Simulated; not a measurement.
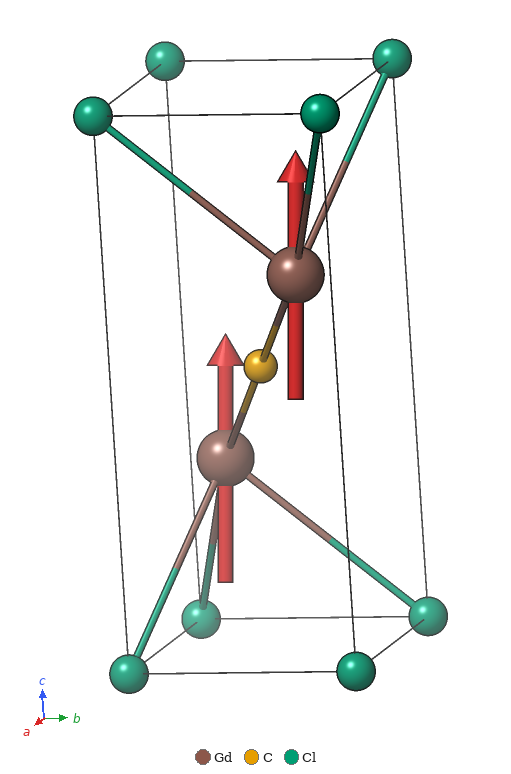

Ball-and-stick drawing of the structure, looking slightly off an axis. The cell (the run's own, in a reduced setting) is outlined; an atom on or near a face, edge or corner is repeated at each equivalent position. Arrows are the site magnetic moments above 0.25 μB (those induced on non-metal atoms are left out); longer means larger, and red and blue are up and down (without spin-orbit coupling the axis itself is arbitrary).

This is the state reached for Gd$_{2}$CCl. Computational set-up: DFT PBE+U, scalar-relativistic, plane waves, PAW, plane-wave cutoff 420 eV, k-points about 0.20 Å⁻¹ apart, Gaussian smearing of 0.05 eV, U_eff = 7.00 eV on Gd f, collinear spins.

Read the magnetic state from the picture.

Answer. Ferromagnetic (within this cell). Site moments: 2 Gd +7.0 μB. The net spin moment of the whole cell is 14.5 μB, including what lies between the atoms and on sites without an arrow.

Its origin is a structure listed in the Materials Project. It was relaxed at fixed volume with DFT PBE+U, scalar-relativistic, plane waves, PAW.

Time and hardware: the PBE+U fixed-volume relaxation behind this (4 atoms in its input) took 1.7 min on 4 threads of Arm Neoverse N1, with a peak memory of 1 GiB. Command: `dft run input.yaml --threads 4 --pin off --max-ram 9216MiB --backend cpu --events-out ev --progress --plain --runs-dir out`. The host was shared, so the time is rough. The program was a development build.
